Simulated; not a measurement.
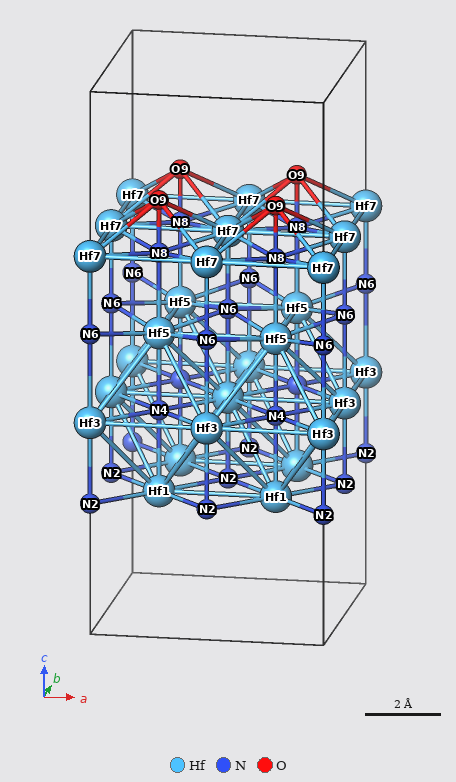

**Figure 1.** The input geometry (ball-and-stick view of the 2 × 2 repeat of the cell, with the vacuum cut short, seen slightly off an axis; atoms are numbered from 1 in the order of the input). An atom can appear more than once, as a periodic image.

**Run report: Hf$_{4}$N$_{4}$O, single-point calculation**

- system: Hf$_{4}$N$_{4}$O (slab, 9 atoms in the cell)
- method: DFT, PBEsol, plane waves, PAW, Ueff = 3 eV on Hf d, no spin polarisation

The structure derives from an entry of the Crystallography Open Database. Figures and captions count atoms from 1; the log counts them from 0 in places.

### Input file
```yaml
crystal:
  lattice:
    - [3.1830776025, 0.0, 0.0]
    - [0.0, 3.1830776025, 0.0]
    - [0.0, 0.0, 25.7523272733]
  atoms:
    - { symbol: Hf, position: [0.5, 0.5, 0.330067256] }
    - { symbol: "N", position: [0.0, 0.0, 0.330067256] }
    - { symbol: Hf, position: [0.0, 0.0, 0.4174681241] }
    - { symbol: "N", position: [0.5, 0.5, 0.4174681241] }
    - { symbol: Hf, position: [0.5, 0.5, 0.5007547348] }
    - { symbol: "N", position: [0.0, 0.0, 0.5130444929] }
    - { symbol: Hf, position: [0.0, 0.0, 0.5972134445] }
    - { symbol: "N", position: [0.5, 0.5, 0.5875419589] }
    - { symbol: O, position: [0.5, 0.5, 0.6444540426] }
basis:
  ecutwfc: 420
kpoints:
  mp_grid: { grid: [9, 9, 1] }
hamiltonian:
  xc: pbesol
  hubbard: { sites: [{ species: Hf, l: d, u_eff: 3.0 }], double_counting: amf }
  pseudopotentials: { kind: paw, source: dft }
scf:
  occupations: { method: gaussian, width: 0.1 }
  convergence: { dr2_threshold: 1.0e-05 }
output:
  forces: true
  eigenvalues: true
efield:
  axis: 3
  dipole_correction: true
  ramp_width: 0.04
```

Run on 2 threads of Arm Neoverse V1, 24 GiB of memory available, shared host.

Launch command:
```bash
dft run input.yaml --threads 2 --pin off --max-ram 5120MiB --backend cpu --events-out ev --progress --plain --runs-dir out
```

### What the program printed
```
Warning: basis.ecutwfc = 420 eV is below the records' recommended 930 eV, and the density's cutoff is lower with it unless basis.ecutrho_ratio is high enough to keep the records' density cutoff: compare with a run at a higher cutoff
Warning: scf.convergence.dr2_threshold = 1e-5 eV is looser than this run's default, which is 1e-7 eV or tighter. The error in the forces grows as the threshold's square root, so leave the key out unless less accurate forces are enough
Hf: projections on atomic orbitals take those of the free atom [Kr 4d10] 4f14 5s2 5p6 5d2 6s2, of charge +0.00 (hamiltonian.pseudopotentials.projection_atoms); the dataset's partial waves leave at most 9.9e-6 of an orbital's norm unspanned inside its sphere
N: projections on atomic orbitals take those of the free atom [He] 2s2 2p3, of charge +0.00 (hamiltonian.pseudopotentials.projection_atoms); the dataset's partial waves leave at most 2.6e-11 of an orbital's norm unspanned inside its sphere
O: projections on atomic orbitals take those of the free atom [He] 2s2 2p4, of charge +0.00 (hamiltonian.pseudopotentials.projection_atoms); the dataset's partial waves leave at most 3.8e-11 of an orbital's norm unspanned inside its sphere
Engine: dft, aarch64-unknown-linux-gnu
Pseudopotentials: kind: paw
Pseudopotential: Hf, paw, valence charge 26, recommended cutoff 520 eV (normal), Hf.paw
Pseudopotential: N, paw, valence charge 5, recommended cutoff 870 eV (normal), N.paw
Pseudopotential: O, paw, valence charge 6, recommended cutoff 930 eV (normal), O.paw
Functional definition: PBEsol
  exchange = pbesol_x
  correlation = pbesol_c
Crystal: 9 atoms, lattice volume = 260.922 Å³
Basis set: ecut = 420 eV, 5135 PW (Γ), exchange–correlation on 48×48×400 points (8 copies of the dense FFT grid, shifted against one another)
Bands: 78, of which v1, the nominal top of the filled ones, is band 65 counted from 1 (64 counted from 0)
Symmetry: 8 space group operations
Space group: P4mm (ITA 99), of the structure as read, at distance tolerance 6.4e-5 Å
k-points: 15 of 81
Non-local potential: Hf, projectors of the file, l = 0: 3, l = 1: 3, l = 2: 2, l = 3: 3
Non-local potential: N, projectors of the file, l = 0: 2, l = 1: 2, l = 2: 1, l = 3: 1
Non-local potential: O, projectors of the file, l = 0: 2, l = 1: 2, l = 2: 1
PAW form: soft (Blöchl's): semilocal exchange-correlation on the pseudo side does not see the compensation charge
PAW frozen core: Hf, regenerated for the run's functional, and the local potential with it (the file was generated under x = pbe(κ = 0.804, μ = 0.2195149727645171), c = pbe(β = 0.06672455060314922))
PAW frozen core: N, regenerated for the run's functional, and the local potential with it (the file was generated under x = pbe(κ = 0.804, μ = 0.2195149727645171), c = pbe(β = 0.06672455060314922))
PAW frozen core: O, regenerated for the run's functional, and the local potential with it (the file was generated under x = pbe(κ = 0.804, μ = 0.2195149727645171), c = pbe(β = 0.06672455060314922))
PAW one-centre angular grid: Hf, 590 points (default); XC on 64 Gauss nodes
PAW one-centre angular grid: N, 194 points (default); XC on 64 Gauss nodes
PAW one-centre angular grid: O, 110 points (default); XC on 64 Gauss nodes
Initial density: superposition of atomic densities (neutral atoms: chi_scale 0, normalization atom)
Initial wavefunctions: pseudopotential atomic-orbital guess
Functional: x = pbesol(κ = 0.804, μ = 0.12345679012345678), c = pbesol(β = 0.046)
SCF iter   1: F=—  HF=-64542.253457 eV  |F-HF|=—  |Δ(HF+E_count)|=         —  Δρ=8.74e-2  dr2=3.57e1  ethr=3.10e-3  p=-0.000 e·Å  D=-3.62e-8 V/Å  ΔV_dip=0.00 eV  dr2_dipole=3.90e-2  V_vac-E_F(+/−)=6.66/6.66 eV  ⟨swp⟩=7.0  Hψ=4887  notcnv=0  defer=9
efield: sawtooth ramp at fractional position 0.9673 (placed from the atoms, in the widest stretch of the axis that holds none; the zero of the levels goes with the place), width 0.0400; the density the first Hamiltonian is built on has a dipole p = -0.000 e·Å; the dipole correction subtracts the counter field D = -3.62e-8 V/Å, which shifts the + side's vacuum level by +0.00 eV against the − side's; the planar-averaged density in the ramp window peaks in size at 6.3e-7 e/Å³
preconditioner: auto → LDOS  [insulator: Δε(μ)=0.201 eV  Ē_g=17.226 eV  σ=0.100 eV  W_gap=0.78  n_scr=62 (ndim 8)  ℏωp=25.4 eV  f_vac=0.570  D(μ)=1.30/eV (n_scr^D=6)  ε∞_Penn≈3.2  β→1.0]
SCF iter   2: F=—  HF=-64556.763675 eV  |F-HF|=—  |Δ(HF+E_count)|=    1.45e1  Δρ=1.45e-1  dr2=3.76e2  ethr=3.10e-3  p=-0.242 e·Å  D=-1.68e-1 V/Å  ΔV_dip=4.32 eV  dr2_dipole=1.57e2  V_vac-E_F(+/−)=1.54/-2.78 eV  ⟨swp⟩=12.9  Hψ=6225  notcnv=0  defer=79  recentre
SCF iter   3: F=—  HF=-64535.941265 eV  |F-HF|=—  |Δ(HF+E_count)|=    2.08e1  Δρ=3.42e-2  dr2=9.03e0  ethr=3.10e-3  p=-0.029 e·Å  D=-2.01e-2 V/Å  ΔV_dip=0.52 eV  dr2_dipole=7.36e-2  V_vac-E_F(+/−)=5.69/5.21 eV  ⟨swp⟩=7.5  Hψ=4156  notcnv=0  defer=87
SCF iter   4: F=—  HF=-64534.839520 eV  |F-HF|=—  |Δ(HF+E_count)|=    1.10e0  Δρ=7.70e-3  dr2=1.57e0  ethr=3.10e-3  p=0.356 e·Å  D=2.47e-1 V/Å  ΔV_dip=-6.36 eV  dr2_dipole=1.31e0  V_vac-E_F(+/−)=3.82/10.15 eV  ⟨swp⟩=5.7  Hψ=1981  notcnv=0  defer=90
SCF iter   5: F=—  HF=-64534.779857 eV  |F-HF|=—  |Δ(HF+E_count)|=   5.97e-2  Δρ=5.13e-3  dr2=7.32e-1  ethr=1.21e-3  p=0.345 e·Å  D=2.39e-1 V/Å  ΔV_dip=-6.16 eV  dr2_dipole=3.79e-1  V_vac-E_F(+/−)=3.83/9.95 eV  ⟨swp⟩=3.7  Hψ=1997  notcnv=0  defer=87
SCF iter   6: F=—  HF=-64534.657650 eV  |F-HF|=—  |Δ(HF+E_count)|=   1.22e-1  Δρ=2.45e-3  dr2=3.56e-1  ethr=5.63e-4  p=0.289 e·Å  D=2.00e-1 V/Å  ΔV_dip=-5.16 eV  dr2_dipole=2.26e-1  V_vac-E_F(+/−)=3.65/8.77 eV  ⟨swp⟩=2.5  Hψ=1327  notcnv=0  defer=84
SCF iter   7: F=—  HF=-64534.469512 eV  |F-HF|=—  |Δ(HF+E_count)|=   1.88e-1  Δρ=2.16e-3  dr2=5.85e-2  ethr=2.74e-4  p=0.041 e·Å  D=2.87e-2 V/Å  ΔV_dip=-0.74 eV  dr2_dipole=3.15e-3  V_vac-E_F(+/−)=3.57/4.30 eV  ⟨swp⟩=4.8  Hψ=1503  notcnv=0  defer=86
SCF iter   8: F=—  HF=-64534.529391 eV  |F-HF|=—  |Δ(HF+E_count)|=   5.99e-2  Δρ=2.54e-3  dr2=5.43e-1  ethr=4.50e-5  p=-0.154 e·Å  D=-1.07e-1 V/Å  ΔV_dip=2.75 eV  dr2_dipole=2.35e-1  V_vac-E_F(+/−)=3.15/0.42 eV  ⟨swp⟩=4.5  Hψ=2615  notcnv=0  defer=89  recentre
SCF iter   9: F=—  HF=-64534.521860 eV  |F-HF|=—  |Δ(HF+E_count)|=   7.53e-3  Δρ=1.64e-3  dr2=1.99e-1  ethr=4.50e-5  p=-0.170 e·Å  D=-1.18e-1 V/Å  ΔV_dip=3.03 eV  dr2_dipole=9.93e-2  V_vac-E_F(+/−)=3.19/0.18 eV  ⟨swp⟩=2.4  Hψ=1844  notcnv=0  defer=86
SCF iter  10: F=—  HF=-64534.459601 eV  |F-HF|=—  |Δ(HF+E_count)|=   6.23e-2  Δρ=5.68e-4  dr2=1.68e-2  ethr=4.50e-5  p=-0.009 e·Å  D=-6.21e-3 V/Å  ΔV_dip=0.16 eV  dr2_dipole=6.80e-3  V_vac-E_F(+/−)=3.34/3.18 eV  ⟨swp⟩=3.5  Hψ=2066  notcnv=0  defer=92
SCF iter  11: F=—  HF=-64534.458914 eV  |F-HF|=—  |Δ(HF+E_count)|=   6.87e-4  Δρ=2.57e-4  dr2=3.85e-3  ethr=1.29e-5  p=-0.014 e·Å  D=-9.73e-3 V/Å  ΔV_dip=0.25 eV  dr2_dipole=1.36e-3  V_vac-E_F(+/−)=3.37/3.12 eV  ⟨swp⟩=2.2  Hψ=1134  notcnv=0  defer=92
SCF iter  12: F=—  HF=-64534.459069 eV  |F-HF|=—  |Δ(HF+E_count)|=   1.55e-4  Δρ=1.54e-4  dr2=6.92e-4  ethr=2.96e-6  p=-0.015 e·Å  D=-1.07e-2 V/Å  ΔV_dip=0.28 eV  dr2_dipole=2.98e-4  V_vac-E_F(+/−)=3.37/3.10 eV  ⟨swp⟩=1.6  Hψ=1211  notcnv=0  defer=91
SCF iter  13: F=—  HF=-64534.459116 eV  |F-HF|=—  |Δ(HF+E_count)|=   4.77e-5  Δρ=5.97e-5  dr2=9.09e-5  ethr=5.33e-7  p=-0.018 e·Å  D=-1.27e-2 V/Å  ΔV_dip=0.33 eV  dr2_dipole=4.66e-5  V_vac-E_F(+/−)=3.37/3.05 eV  ⟨swp⟩=2.3  Hψ=1413  notcnv=0  defer=91
SCF iter  14: F=—  HF=-64534.459135 eV  |F-HF|=—  |Δ(HF+E_count)|=   1.82e-5  Δρ=4.24e-5  dr2=1.96e-5  ethr=6.99e-8  p=-0.021 e·Å  D=-1.43e-2 V/Å  ΔV_dip=0.37 eV  dr2_dipole=8.45e-6  V_vac-E_F(+/−)=3.38/3.01 eV  ⟨swp⟩=2.9  Hψ=1830  notcnv=0  defer=91
SCF iter  15: F=-64534.459136 eV  HF=-64534.459136 eV  |F-HF|=3.94e-7  |Δ(HF+E_count)|=   1.59e-6  Δρ=2.32e-5  dr2=2.05e-6  ethr=7.69e-9  p=-0.020 e·Å  D=-1.41e-2 V/Å  ΔV_dip=0.36 eV  dr2_dipole=1.35e-7  V_vac-E_F(+/−)=3.38/3.01 eV  ⟨swp⟩=20.1  Hψ=6935  notcnv=0
SCF 1 converged in 15 iterations: F = -64534.459136 eV  dr2 = 2.05e-6
  greatest PAW one-centre occupation: 0.996 electrons in one spin orbital (limit 2), on the Hf atom at site 2 (counted from 0), in its partial waves of l = 0
```

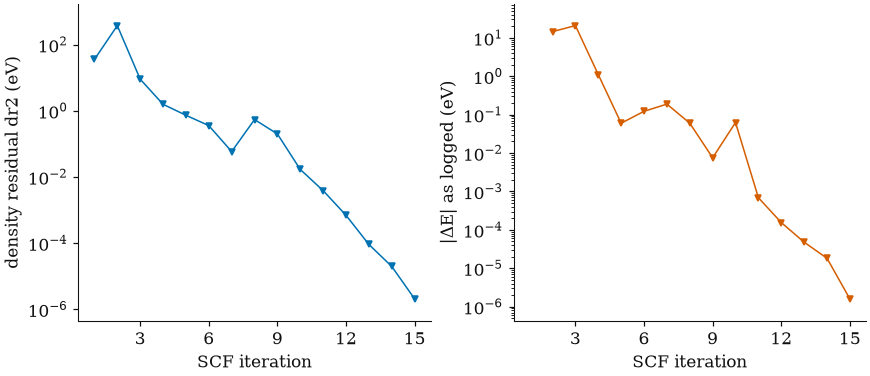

**Figure 2.** Convergence of the self-consistent field: density residual dr2 and size of the energy change against the SCF iteration. The residual falls unevenly and jumps up by a factor of two or more 2 times on the way down.

```
SCF converged after 15 iterations
Free energy (F): -64534.459136 eV
Harris-Foulkes:  -64534.459136 eV  (|F-HF|=3.94e-7)
Internal energy: -64534.452120 eV  (E = F + TS)
E sigma→0 (E₀):  -64534.455628 eV
Entropy (-TS):   -0.007016 eV (-0.780 meV/atom)
Fermi energy:    6.290254 eV
Dipole field:    D = -0.013644 V/Å  (p = -0.019674 e·Å, saw-weighted, corrected)
Work function:   Φ+ = 3.3720 eV   Φ− = 3.0207 eV
Levels:          The Fermi level and band energies are counted from a zero that moves with the ramp; work functions are not
--- Per-component energies (eV) ---
  E_band       = -1510.668669
  E_kinetic    = 2671.885413
  E_local      = -297570.800465  (includes V_loc(G=0)·N_el)
  E_nonlocal   = 9956.484816
  E_hartree    = 142111.116071
  E_xc         = -2610.278743
  E_vxc        = -1538.399799  (∫ρ·V_xc dr)
  E_hubbard    = -0.121751  (on-site DFT+U / exact-exchange correction)
  E_vhub       = -0.243564  (the Hubbard potential's part of the band-sum identity)
  E_paw        = -29282.553129  (= ΣΔE_a)
  E_vpaw       = 748.679664  (= ΣTr[D̂ρ^β])
  E_aug_tail   = 0.000217  (compensation charges beyond the density's cutoff)
  E_efield     = 0.000134  (sawtooth field / dipole correction)
  E_vefield    = -0.791506  (∫n·V_field dr)
  E_ewald      = 110184.622026
  E_core_change = 5.193290  (= ΣΔE_core)
  E_smearing   = -0.007016  (= −TS)
  E_closure    = 0.000000  (closes the sum)
  Σ components = -64534.459136   (vs F -64534.459136, Δ=0.00e0)
DFT+U double counting: amf (around mean field; hamiltonian.hubbard.double_counting)
--- Forces (eV/Å), atoms counted from 1 ---
  atom   1  Hf    -0.00000000     0.00000000     2.06030859
  atom   2  N      0.00000000     0.00000000    -1.06108974
  atom   3  Hf    -0.00000000     0.00000000     0.11595955
  atom   4  N      0.00000000     0.00000000    -1.19343093
  atom   5  Hf     0.00000000     0.00000000     0.10790035
  atom   6  N      0.00000000     0.00000000    -0.11636546
  atom   7  Hf     0.00000000     0.00000000     0.20098422
  atom   8  N     -0.00000000     0.00000000     0.21265443
  atom   9  O     -0.00000000     0.00000000    -0.32821892
  max |Σ_I F_I| component: 1.30e-3 eV/Å
--- Band table (eV; the first three rows and the last of 15) ---
  k-point 0: bands = ["-57.4434", "-56.6569", "-56.4491", "-56.0730", "-26.3344", "-25.9130", "-25.9130", "-25.6419", "-25.4772", "-25.0906", "-25.0906", "-24.9933", "-24.9933", "-24.7588", "-24.6319", "-24.6319", "-17.4786", "-10.9780", "-10.2685", "-9.7034", "-9.3982", "-7.4303", "-7.4303", "-7.4028", "-7.3911", "-7.3904", "-7.3388", "-7.3388", "-6.6803", "-6.6472", "-6.6472", "-6.6130", "-6.5852", "-6.5432", "-6.5432", "-6.4188", "-6.4115", "-6.4115", "-6.3892", "-6.3667", "-6.3595", "-6.3595", "-6.0838", "-6.0838", "-6.0430", "-6.0272", "-6.0040", "-5.9994", "-5.9994", "-2.3696", "-0.3793", "-0.3793", "0.0774", "0.6301", "1.9640", "2.1442", "2.1442", "2.3590", "2.5935", "2.5935", "2.9663", "3.4822", "3.4822", "3.8364", "3.8364", "4.0191", "5.4447", "6.0118", "6.6980", "6.8080", "6.8080", "7.9644", "8.2372", "8.4308", "8.6671", "8.9269", "9.1684", "9.1684"]
  k-point 1: bands = ["-57.4410", "-56.6548", "-56.4465", "-56.0710", "-26.3255", "-25.9948", "-25.9043", "-25.6321", "-25.4831", "-25.1555", "-25.0802", "-25.0766", "-24.9834", "-24.7320", "-24.6888", "-24.6283", "-17.4003", "-10.8087", "-10.1368", "-9.5630", "-9.3299", "-7.4325", "-7.4268", "-7.3931", "-7.3922", "-7.3884", "-7.3429", "-7.3341", "-6.6779", "-6.6452", "-6.6415", "-6.6109", "-6.5863", "-6.5450", "-6.5381", "-6.4205", "-6.4073", "-6.4011", "-6.3868", "-6.3686", "-6.3647", "-6.3563", "-6.0788", "-6.0760", "-6.0393", "-6.0248", "-6.0053", "-6.0032", "-5.9992", "-2.3668", "-0.9334", "-0.5850", "-0.0303", "0.4962", "1.4450", "1.7130", "1.9436", "1.9455", "2.2361", "2.5418", "3.0106", "3.0210", "3.3152", "3.4945", "4.0131", "4.8404", "5.9919", "6.1413", "6.7283", "6.8450", "7.0499", "8.0286", "8.7918", "8.8359", "8.9610", "9.0816", "9.3067", "9.5524"]
  k-point 2: bands = ["-57.4357", "-56.6496", "-56.4401", "-56.0658", "-26.3044", "-26.1884", "-25.8820", "-25.6209", "-25.5081", "-25.3157", "-25.2377", "-25.0541", "-24.9574", "-24.8141", "-24.7070", "-24.6197", "-17.2082", "-10.3643", "-9.7952", "-9.2407", "-9.1092", "-7.4318", "-7.4190", "-7.3969", "-7.3863", "-7.3738", "-7.3403", "-7.3202", "-6.6713", "-6.6406", "-6.6294", "-6.6051", "-6.5890", "-6.5363", "-6.5238", "-6.4165", "-6.3985", "-6.3884", "-6.3791", "-6.3726", "-6.3665", "-6.3466", "-6.0616", "-6.0552", "-6.0314", "-6.0166", "-6.0086", "-6.0085", "-5.9987", "-2.4615", "-1.9072", "-1.0892", "-0.5263", "-0.0112", "0.4258", "1.1204", "1.2803", "1.2883", "1.5693", "1.8199", "2.1076", "2.3386", "3.1286", "4.5713", "5.2835", "6.0007", "6.4715", "6.7790", "7.1090", "7.2095", "7.4073", "8.3171", "8.8455", "8.9589", "9.5958", "9.6431", "9.7299", "10.0746"]
  k-point 14: bands = ["-57.4026", "-56.6167", "-56.4060", "-56.0347", "-26.3234", "-26.3147", "-26.1974", "-25.5338", "-25.5176", "-25.4785", "-25.4181", "-25.4063", "-25.3403", "-24.9899", "-24.9859", "-24.7870", "-17.1966", "-10.1227", "-9.8193", "-9.1865", "-9.0895", "-7.4384", "-7.4373", "-7.3974", "-7.3550", "-7.3476", "-7.3158", "-7.3071", "-6.6659", "-6.6635", "-6.6442", "-6.6143", "-6.5763", "-6.5195", "-6.5135", "-6.4165", "-6.4161", "-6.3864", "-6.3746", "-6.3483", "-6.3473", "-6.3418", "-6.0453", "-6.0421", "-6.0421", "-6.0316", "-6.0249", "-5.9936", "-5.9876", "-1.8150", "-1.7245", "-1.6041", "-0.0473", "0.0465", "0.6064", "0.8200", "0.9192", "1.0445", "1.7483", "1.7600", "2.5760", "2.6972", "2.8298", "4.0207", "4.1978", "7.0486", "7.0746", "8.0322", "8.6946", "9.0431", "9.3030", "9.4504", "10.4115", "10.6809", "10.7831", "11.1899", "11.3268", "11.5464"]
Occupation matrices written to [file]
```

### Summary

| quantity | value |
| --- | --- |
| outcome | converged |
| electrons treated | 130 |
| free energy | −64534.4591 eV |
| Fermi energy | 6.290 eV |
| gap on the k-point mesh | none (metallic) |
| largest force (length of the vector) | 2.060 eV/Å |
| wall time | 38 s (CPU time 75 s) |
| peak memory | 0.74 GiB |

### Notes

Settings chosen away from the usual ones: scf.convergence.dr2_threshold set to 1e-05; hamiltonian.hubbard set to {"sites": [{"species": "Hf", "l": "d", "u_eff": 3.0}], "double_counting": "amf"}; hamiltonian.pseudopotentials set to {"kind": "paw", "source": "dft"}. These settings are looser than, or depart from, a standard set-up, so the numbers are not reference values for this system. Notes on the run: the cutoff is below the recommended one; the SCF threshold is loose for the printed forces. Spin–orbit coupling is left out, which matters for Hf.
